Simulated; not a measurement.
**Geometry relaxation, with input and output: Hf8O19 (part 4 of 6)**

The same run, continued: Hf8O19 (slab, 27 atoms in the cell); DFT PBE+D3(BJ), scalar-relativistic, plane waves, PAW, no spin polarisation; cutoff 420 eV, 3×3×1 k-mesh, Gaussian smearing of 0.05 eV. The structure derives from an entry of the Crystallography Open Database. The input holds or restrains some coordinates. It belongs to a series of runs on one base structure; here: 1 O3 a cell, donor, over a bridge O-Hf site.

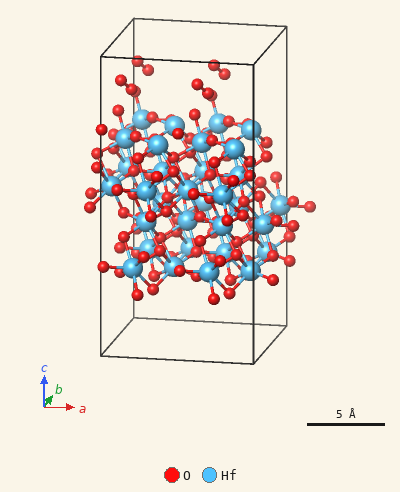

*The geometry at step 11 of the log (ball-and-stick view of the 2 × 2 repeat of the cell, with the vacuum cut short, seen slightly off an axis; bonded neighbours outside the cell are drawn too).*

Trajectory as extended XYZ, continued
```
27
Lattice="5.1261 0.0000 0.0000 0.0000 5.2022 0.0000 0.0000 0.0000 29.9563" Properties=species:S:1:pos:R:3:forces:R:3 step=4 energy=-136579.85619
O     3.2540    1.2585    8.0000   -0.1030   0.3296   1.7786
O     2.7483    3.9437    8.2180    1.5471   0.2537   1.2776
O     0.9393    1.7470    8.9365   -0.8034   0.2194   0.4282
Hf    4.3290    2.8219    9.1985   -1.1668  -1.6967  -1.9998
Hf    2.1113    0.2208    9.6359    0.4837   0.6066  -4.3216
O     0.3749    4.3481    9.8980   -0.4286   0.1990   0.9870
O     3.6921    1.3426   10.6164    0.2950   0.3107   1.7438
O     3.1863    3.8596   10.8345    0.2131  -0.4595   2.0032
O     1.3774    0.8541   11.5529   -0.0912   0.4481   1.6069
Hf    4.7671    4.9814   11.8150    0.0870   0.3899  -2.3038
Hf    2.5494    2.3803   12.2523    0.1727  -0.3248  -1.8056
O     0.8130    3.4552   12.5144    0.0146  -0.3895   1.0825
O     4.1403    1.2777   13.3195    0.0214  -0.0198  -0.0189
O     3.6334    3.9506   13.5677   -0.0167   0.0232   0.0202
O     1.8178    1.7316   14.2363   -0.0157   0.0361   0.0258
Hf    0.1130    2.8126   14.4143    0.0415   0.0148   0.0579
Hf    3.0446    0.2504   14.8858   -0.0699  -0.0797   0.0176
O     1.2503    4.3709   15.2185    0.0265  -0.0089  -0.0738
O     4.5565    1.3904   15.9534   -0.0544   0.0459   0.0765
O     4.0599    3.9345   16.2748   -0.0016  -0.0668   0.0394
O     2.2479    0.8489   16.8778    0.0660  -0.0984  -0.0015
Hf    0.6400    4.9079   17.1094    0.0537   0.0167   0.4244
Hf    3.2721    2.4279   17.4008    0.0945  -0.0110  -0.0421
O     1.5944    3.3392   17.7760    0.0527  -0.1408  -0.0750
O     0.8139    4.6306   19.8543   -0.3674   0.1543  -0.7838
O     1.1469    4.8824   21.1428   -0.3562  -0.5179   0.7600
O     0.7124    4.0170   22.0117    0.3090   0.7694  -0.9020
27
Lattice="5.1261 0.0000 0.0000 0.0000 5.2022 0.0000 0.0000 0.0000 29.9563" Properties=species:S:1:pos:R:3:forces:R:3 step=5 energy=-136580.10692
O     3.2540    1.2585    8.0000   -0.1070   0.3264   1.7676
O     2.7483    3.9437    8.2180    1.5448   0.2524   1.2671
O     0.9393    1.7470    8.9365   -0.7983   0.2212   0.4165
Hf    4.3290    2.8219    9.1985   -1.1635  -1.6854  -1.9719
Hf    2.1113    0.2208    9.6359    0.4798   0.5988  -4.2827
O     0.3749    4.3481    9.8980   -0.4241   0.1940   0.9654
O     3.6921    1.3426   10.6164    0.2953   0.3142   1.7269
O     3.1863    3.8596   10.8345    0.2120  -0.4588   1.9942
O     1.3774    0.8541   11.5529   -0.0862   0.4487   1.5937
Hf    4.7671    4.9814   11.8150    0.0874   0.3915  -2.2139
Hf    2.5494    2.3803   12.2523    0.1957  -0.3378  -1.7078
O     0.8130    3.4552   12.5144    0.0338  -0.4059   1.1053
O     4.1422    1.2756   13.3230    0.0215  -0.0150  -0.0333
O     3.6355    3.9481   13.5718   -0.0179   0.0122   0.0196
O     1.8242    1.7328   14.2429   -0.0147   0.0279   0.0253
Hf    0.1182    2.8114   14.4209    0.0523   0.0253   0.0808
Hf    3.0466    0.2435   14.8924   -0.0843  -0.0846   0.0206
O     1.2486    4.3737   15.2269    0.0787  -0.0334  -0.1049
O     4.5659    1.3813   15.9613   -0.0619   0.0639   0.0719
O     4.0698    3.9251   16.2879   -0.0226  -0.0900   0.0567
O     2.2696    0.8232   16.8925    0.0870  -0.0695   0.0005
Hf    0.6528    4.8950   17.1367    0.0039   0.0245   0.6885
Hf    3.2929    2.4083   17.4080    0.0366   0.0091  -0.0442
O     1.5985    3.2984   17.7546    0.1453  -0.1839  -0.0443
O     0.6976    4.7231   19.7339   -0.6054   0.1461  -1.5409
O     1.0946    4.9424   21.0157   -0.1375  -0.4447   1.0706
O     0.6765    4.0711   21.8875    0.2457   0.7477  -0.9282
27
Lattice="5.1261 0.0000 0.0000 0.0000 5.2022 0.0000 0.0000 0.0000 29.9563" Properties=species:S:1:pos:R:3:forces:R:3 step=7 energy=-136580.93851
O     3.2540    1.2585    8.0000   -0.1156   0.3196   1.7429
O     2.7483    3.9437    8.2180    1.5393   0.2490   1.2397
O     0.9393    1.7470    8.9365   -0.7887   0.2266   0.3881
Hf    4.3290    2.8219    9.1985   -1.1549  -1.6601  -1.8964
Hf    2.1113    0.2208    9.6359    0.4705   0.5824  -4.1789
O     0.3749    4.3481    9.8980   -0.4134   0.1802   0.9061
O     3.6921    1.3426   10.6164    0.2945   0.3236   1.6725
O     3.1863    3.8596   10.8345    0.2107  -0.4542   1.9606
O     1.3774    0.8541   11.5529   -0.0745   0.4444   1.5489
Hf    4.7671    4.9814   11.8150    0.0905   0.3975  -1.9941
Hf    2.5494    2.3803   12.2523    0.2418  -0.3599  -1.4870
O     0.8130    3.4552   12.5144    0.0701  -0.4282   1.1460
O     4.1461    1.2729   13.3290    0.0143  -0.0314  -0.0558
O     3.6398    3.9425   13.5812   -0.0073   0.0064   0.0217
O     1.8352    1.7336   14.2552   -0.0077  -0.0028   0.0239
Hf    0.1298    2.8113   14.4368    0.1022   0.0968   0.0984
Hf    3.0487    0.2301   14.9062   -0.1694  -0.1186   0.0180
O     1.2534    4.3718   15.2508    0.1683  -0.1490  -0.3063
O     4.5787    1.3688   15.9781   -0.0489   0.0560   0.1067
O     4.0845    3.9086   16.3182   -0.0520  -0.1231   0.0868
O     2.3050    0.7806   16.9217    0.1645   0.0146   0.0410
Hf    0.6709    4.8739   17.2022   -0.2261   0.0474   1.1139
Hf    3.3285    2.3746   17.4240   -0.0670   0.1106   0.0245
O     1.6136    3.2285   17.7233    0.2770  -0.2018   0.0900
O     0.4740    4.9047   19.4673   -1.0316   0.2421  -2.9219
O     1.0299    5.0169   20.7466    0.3444  -0.4211   1.6175
O     0.5913    4.1680   21.6273    0.1666   0.6540  -1.0083
27
Lattice="5.1261 0.0000 0.0000 0.0000 5.2022 0.0000 0.0000 0.0000 29.9563" Properties=species:S:1:pos:R:3:forces:R:3 step=8 energy=-136581.41908
O     3.2540    1.2585    8.0000   -0.1192   0.3170   1.7315
O     2.7483    3.9437    8.2180    1.5375   0.2466   1.2305
O     0.9393    1.7470    8.9365   -0.7822   0.2278   0.3738
Hf    4.3290    2.8219    9.1985   -1.1542  -1.6453  -1.8663
Hf    2.1113    0.2208    9.6359    0.4677   0.5713  -4.1364
O     0.3749    4.3481    9.8980   -0.4088   0.1752   0.8811
O     3.6921    1.3426   10.6164    0.2926   0.3287   1.6496
O     3.1863    3.8596   10.8345    0.2086  -0.4538   1.9495
O     1.3774    0.8541   11.5529   -0.0686   0.4432   1.5313
Hf    4.7671    4.9814   11.8150    0.0961   0.3898  -1.9134
Hf    2.5494    2.3803   12.2523    0.2580  -0.3657  -1.4136
O     0.8130    3.4552   12.5144    0.0874  -0.4514   1.1480
O     4.1473    1.2707   13.3300    0.0135  -0.0407  -0.0398
O     3.6424    3.9391   13.5851    0.0040   0.0056   0.0176
O     1.8389    1.7315   14.2598   -0.0057  -0.0305   0.0266
Hf    0.1349    2.8098   14.4427    0.0924   0.1135   0.0364
Hf    3.0484    0.2232   14.9109   -0.1846  -0.1030  -0.0276
O     1.2638    4.3617   15.2475    0.1571  -0.1626  -0.3516
O     4.5797    1.3668   15.9875    0.0216  -0.0036   0.1157
O     4.0853    3.8988   16.3288   -0.0291  -0.1122   0.0493
O     2.3196    0.7665   16.9339    0.1687   0.0534   0.0455
Hf    0.6734    4.8668   17.2158   -0.3329   0.1118   0.8315
Hf    3.3399    2.3651   17.4345   -0.0870   0.1224   0.0834
O     1.6231    3.2088   17.7175    0.2400  -0.1351   0.1801
O     0.3754    4.9998   19.3292   -1.1525   0.2463  -3.0107
O     1.0049    5.0392   20.6188    0.5381  -0.4594   1.8844
O     0.5413    4.2068   21.4963    0.1402   0.6104  -1.0094
27
Lattice="5.1261 0.0000 0.0000 0.0000 5.2022 0.0000 0.0000 0.0000 29.9563" Properties=species:S:1:pos:R:3:forces:R:3 step=10 energy=-136582.40300
O     3.2540    1.2585    8.0000   -0.1331   0.3072   1.6900
O     2.7483    3.9437    8.2180    1.5297   0.2405   1.1916
O     0.9393    1.7470    8.9365   -0.7642   0.2340   0.3298
Hf    4.3290    2.8219    9.1985   -1.1495  -1.5974  -1.7531
Hf    2.1113    0.2208    9.6359    0.4588   0.5365  -3.9807
O     0.3749    4.3481    9.8980   -0.3910   0.1527   0.7866
O     3.6921    1.3426   10.6164    0.2853   0.3490   1.5510
O     3.1863    3.8596   10.8345    0.2010  -0.4471   1.8720
O     1.3774    0.8541   11.5529   -0.0582   0.4262   1.4546
Hf    4.7671    4.9814   11.8150    0.0926   0.3602  -1.7302
Hf    2.5494    2.3803   12.2523    0.3001  -0.3737  -1.2994
O     0.8130    3.4552   12.5144    0.1157  -0.5080   1.0505
O     4.1459    1.2616   13.3244    0.0118  -0.0184   0.0565
O     3.6467    3.9327   13.5844    0.0389  -0.0156   0.0068
O     1.8402    1.7197   14.2600   -0.0135  -0.0555   0.0218
Hf    0.1448    2.8104   14.4470   -0.1345  -0.0941  -0.1454
Hf    3.0340    0.2090   14.9118    0.0943   0.0510  -0.1336
O     1.2986    4.3227   15.1894    0.0268  -0.0199  -0.0765
O     4.5881    1.3595   16.0164    0.1469  -0.1420  -0.0315
O     4.0758    3.8689   16.3329   -0.0129  -0.0962  -0.1972
O     2.3376    0.7680   16.9480    0.0504   0.0766  -0.1247
Hf    0.6465    4.8825   17.1968    0.1381  -0.0184  -0.8154
Hf    3.3443    2.3667   17.4669   -0.0227  -0.0397   0.3270
O     1.6505    3.2174   17.7607    0.1140   0.0551   0.0310
O     0.1865    5.1716   19.0355   -1.5606   0.7217  -1.2049
O     0.9924    5.0428   20.4842    0.5768  -0.2995   1.4837
O     0.4694    4.2464   21.2924    0.0568   0.2124  -0.3600
27
Lattice="5.1261 0.0000 0.0000 0.0000 5.2022 0.0000 0.0000 0.0000 29.9563" Properties=species:S:1:pos:R:3:forces:R:3 step=11 energy=-136582.80809
O     3.2540    1.2585    8.0000   -0.1413   0.3011   1.6673
O     2.7483    3.9437    8.2180    1.5225   0.2350   1.1608
O     0.9393    1.7470    8.9365   -0.7502   0.2393   0.2942
Hf    4.3290    2.8219    9.1985   -1.1538  -1.5595  -1.6699
Hf    2.1113    0.2208    9.6359    0.4569   0.5070  -3.8631
O     0.3749    4.3481    9.8980   -0.3810   0.1375   0.7212
O     3.6921    1.3426   10.6164    0.2861   0.3595   1.4888
O     3.1863    3.8596   10.8345    0.1999  -0.4349   1.8008
O     1.3774    0.8541   11.5529   -0.0544   0.4094   1.3906
Hf    4.7671    4.9814   11.8150    0.1073   0.3115  -1.6222
Hf    2.5494    2.3803   12.2523    0.2624  -0.3511  -1.1834
O     0.8130    3.4552   12.5144    0.1381  -0.5175   0.9110
O     4.1464    1.2577   13.3232    0.0058  -0.0078  -0.0301
O     3.6498    3.9297   13.5809    0.0222  -0.0307  -0.1302
O     1.8384    1.7136   14.2587    0.0086  -0.0276  -0.0953
Hf    0.1413    2.8051   14.4404   -0.1264  -0.1252   0.0542
Hf    3.0351    0.2071   14.9033    0.1283   0.0668   0.0653
O     1.3090    4.3110   15.1615   -0.0136   0.0188  -0.0856
O     4.6008    1.3479   16.0199    0.1294  -0.1155  -0.1767
O     4.0727    3.8492   16.3170    0.0084  -0.1645  -0.2403
O     2.3471    0.7744   16.9381   -0.0102   0.1016  -0.1728
Hf    0.6402    4.8912   17.1565    0.2416  -0.0613  -0.5366
Hf    3.3523    2.3632   17.4897    0.0947  -0.2137   0.2255
O     1.6657    3.2271   17.7712    0.0612   0.1847   0.0358
O     0.0590    5.2695   18.9331   -1.2899   0.7939  -0.5039
O     0.9957    5.0409   20.4803    0.3240   0.0574   0.4351
O     0.4531    4.2536   21.2509   -0.0766  -0.1152   0.0605
27
Lattice="5.1261 0.0000 0.0000 0.0000 5.2022 0.0000 0.0000 0.0000 29.9563" Properties=species:S:1:pos:R:3:forces:R:3 step=12 energy=-136583.13837
O     3.2540    1.2585    8.0000   -0.1617   0.2859   1.6030
O     2.7483    3.9437    8.2180    1.5086   0.2250   1.0966
O     0.9393    1.7470    8.9365   -0.7233   0.2489   0.2274
Hf    4.3290    2.8219    9.1985   -1.1561  -1.4811  -1.4909
Hf    2.1113    0.2208    9.6359    0.4499   0.4494  -3.6108
O     0.3749    4.3481    9.8980   -0.3602   0.1042   0.5895
O     3.6921    1.3426   10.6164    0.2866   0.3783   1.3489
O     3.1863    3.8596   10.8345    0.2004  -0.4058   1.6433
O     1.3774    0.8541   11.5529   -0.0497   0.3724   1.2579
Hf    4.7671    4.9814   11.8150    0.1238   0.2412  -1.4016
Hf    2.5494    2.3803   12.2523    0.2097  -0.3049  -1.0016
O     0.8130    3.4552   12.5144    0.1627  -0.5085   0.7653
O     4.1470    1.2554   13.3182    0.0102  -0.0183  -0.0915
O     3.6526    3.9269   13.5693    0.0018  -0.0040  -0.1496
O     1.8393    1.7084   14.2506    0.0172   0.0016  -0.1385
Hf    0.1374    2.7981   14.4396   -0.0826  -0.0869   0.1529
Hf    3.0404    0.2060   14.8997    0.0869   0.0103   0.0678
O     1.3127    4.3083   15.1411   -0.0564   0.0530  -0.0321
O     4.6173    1.3325   16.0073    0.0539  -0.1150  -0.2281
O     4.0767    3.8207   16.2956    0.1008  -0.1060  -0.2110
O     2.3492    0.7826   16.9214   -0.0750   0.0728  -0.2022
Hf    0.6377    4.8991   17.1293    0.2086  -0.1614   0.1699
Hf    3.3684    2.3472   17.5072    0.1741  -0.3605   0.1815
O     1.6886    3.2421   17.7827    0.0025   0.3121   0.0547
O    -0.0869    5.3801   18.8562   -0.9578   0.7695  -0.6744
O     0.9888    5.0530   20.4806   -0.1196  -0.1657   0.3140
O     0.4478    4.2501   21.2378    0.1499   0.2006  -0.2453
27
Lattice="5.1261 0.0000 0.0000 0.0000 5.2022 0.0000 0.0000 0.0000 29.9563" Properties=species:S:1:pos:R:3:forces:R:3 step=14 energy=-136583.82948
O     3.2540    1.2585    8.0000   -0.2058   0.2515   1.4559
O     2.7483    3.9437    8.2180    1.4779   0.1997   0.9462
O     0.9393    1.7470    8.9365   -0.6667   0.2730   0.0689
Hf    4.3290    2.8219    9.1985   -1.1851  -1.2931  -1.0511
Hf    2.1113    0.2208    9.6359    0.4592   0.3092  -2.9857
O     0.3749    4.3481    9.8980   -0.3072   0.0191   0.2578
O     3.6921    1.3426   10.6164    0.2865   0.4249   0.9773
O     3.1863    3.8596   10.8345    0.2029  -0.3312   1.2542
O     1.3774    0.8541   11.5529   -0.0350   0.2767   0.9182
Hf    4.7671    4.9814   11.8150    0.1388   0.1311  -0.8006
Hf    2.5494    2.3803   12.2523    0.1331  -0.2387  -0.5165
O     0.8130    3.4552   12.5144    0.1996  -0.4405   0.5179
O     4.1481    1.2508   13.3052   -0.0112  -0.0390  -0.2279
O     3.6559    3.9220   13.5462   -0.0310   0.0042  -0.1242
O     1.8422    1.7017   14.2328    0.0295   0.0559  -0.2081
Hf    0.1321    2.7893   14.4493   -0.0541  -0.1596   0.3347
Hf    3.0410    0.1972   14.8949    0.1125   0.0435   0.1773
O     1.3096    4.3073   15.1245   -0.1165   0.0947   0.2213
O     4.6454    1.2889   15.9770   -0.1294   0.0352  -0.4318
O     4.0967    3.7681   16.2760    0.2946   0.0250  -0.1106
O     2.3415    0.7954   16.8886   -0.3326  -0.0222  -0.2371
Hf    0.6364    4.9003   17.1366    0.1167  -0.2094   0.3786
Hf    3.4067    2.2973   17.5386    0.5790  -1.0770   0.0639
O     1.7506    3.2676   17.8302   -0.3231   0.5560   0.1895
O    -0.3472    5.6160   18.6847   -0.6232   1.0501  -1.0572
O     0.9781    5.0788   20.4686   -0.0150   0.0641   0.0422
O     0.4477    4.2586   21.1954    0.0016  -0.0107  -0.0482
27
Lattice="5.1261 0.0000 0.0000 0.0000 5.2022 0.0000 0.0000 0.0000 29.9563" Properties=species:S:1:pos:R:3:forces:R:3 step=15 energy=-136584.18314
O     3.2540    1.2585    8.0000   -0.2223   0.2354   1.3971
O     2.7483    3.9437    8.2180    1.4661   0.1914   0.8854
O     0.9393    1.7470    8.9365   -0.6490   0.2833   0.0130
Hf    4.3290    2.8219    9.1985   -1.1983  -1.2223  -0.8751
Hf    2.1113    0.2208    9.6359    0.4688   0.2575  -2.7361
O     0.3749    4.3481    9.8980   -0.2847  -0.0158   0.1226
O     3.6921    1.3426   10.6164    0.2863   0.4432   0.8242
O     3.1863    3.8596   10.8345    0.2025  -0.2993   1.0928
O     1.3774    0.8541   11.5529   -0.0299   0.2364   0.7752
Hf    4.7671    4.9814   11.8150    0.1406   0.0864  -0.5661
Hf    2.5494    2.3803   12.2523    0.1068  -0.2181  -0.3288
O     0.8130    3.4552   12.5144    0.2189  -0.4094   0.4261
O     4.1484    1.2481   13.2990   -0.0239  -0.0421  -0.2810
O     3.6576    3.9191   13.5360   -0.0526   0.0070  -0.1004
O     1.8430    1.6980   14.2245    0.0396   0.0772  -0.2384
Hf    0.1296    2.7846   14.4531   -0.0554  -0.2306   0.4035
Hf    3.0405    0.1923   14.8920    0.1488   0.0930   0.2365
O     1.3084    4.3051   15.1182   -0.1524   0.1327   0.4680
O     4.6585    1.2678   15.9608   -0.1996   0.0736  -0.5921
O     4.1063    3.7423   16.2683    0.4603   0.2044  -0.0453
O     2.3359    0.8008   16.8721   -0.5951  -0.1616  -0.2821
Hf    0.6333    4.9018   17.1423    0.0064  -0.0785   0.3147
Hf    3.4242    2.2711   17.5533    0.7943  -1.4746  -0.0372
O     1.7812    3.2793   17.8555   -0.6207   0.7614   0.2510
O    -0.4675    5.7438   18.5941   -0.2296   1.0133  -1.0810
O     0.9780    5.0907   20.4654   -0.0245   0.0643  -0.0081
O     0.4491    4.2602   21.1803   -0.0023  -0.0104  -0.0364
27
Lattice="5.1261 0.0000 0.0000 0.0000 5.2022 0.0000 0.0000 0.0000 29.9563" Properties=species:S:1:pos:R:3:forces:R:3 step=17 energy=-136584.80523
O     3.2540    1.2585    8.0000   -0.2496   0.2064   1.2944
O     2.7483    3.9437    8.2180    1.4481   0.1795   0.7863
O     0.9393    1.7470    8.9365   -0.6289   0.3030  -0.0680
Hf    4.3290    2.8219    9.1985   -1.2331  -1.1207  -0.5742
Hf    2.1113    0.2208    9.6359    0.5098   0.1806  -2.3218
O     0.3749    4.3481    9.8980   -0.2431  -0.0758  -0.1144
O     3.6921    1.3426   10.6164    0.2710   0.4784   0.4743
O     3.1863    3.8596   10.8345    0.2076  -0.2228   0.8048
O     1.3774    0.8541   11.5529   -0.0416   0.1359   0.5083
Hf    4.7671    4.9814   11.8150    0.1430  -0.0026  -0.3414
Hf    2.5494    2.3803   12.2523    0.0739  -0.1790  -0.3477
O     0.8130    3.4552   12.5144    0.1525  -0.2649   0.4205
O     4.1392    1.2418   13.2579   -0.0689  -0.0245  -0.1873
O     3.6501    3.9098   13.5145   -0.0337  -0.0382   0.0717
O     1.8354    1.6962   14.1838    0.0083   0.0111  -0.0601
Hf    0.1168    2.7703   14.4643   -0.0054  -0.0223  -0.0039
Hf    3.0155    0.1804   14.8659    0.0602  -0.0027  -0.1429
O     1.2861    4.2920   15.1614    0.0362  -0.0412   0.1562
O     4.6218    1.2286   15.8435   -0.3774   0.2379  -0.2631
O     4.1561    3.7398   16.2517    0.0673   0.0608   0.1642
O     2.2338    0.8205   16.7691   -0.1760   0.1676  -0.0006
Hf    0.5979    4.9191   17.1402    0.2570  -0.5942   0.0985
Hf    3.4156    2.1995   17.4901   -0.1998   0.2526  -0.6272
O     1.8018    3.3764   17.9190   -0.5025   0.5889   0.0856
O    -0.5670    6.0660   18.4096    0.5197  -0.1968   0.2253
O     0.9864    5.1050   20.4827   -0.0574  -0.1425   0.0547
O     0.4455    4.2585   21.1722    0.0629   0.1253  -0.0920
```

Cost: the PBE+D3(BJ) relaxation behind this (27 atoms in its input) took 19 min of wall time on 4 threads of Intel Xeon 6975P-C (Granite Rapids), with a peak memory of 3.3 GiB. The command was `dft run input.yaml --threads 4 --pin off --max-ram 10240MiB --backend cpu --events-out ev --progress --plain --runs-dir out`. The host was shared, so the time is rough. The program was a development build.
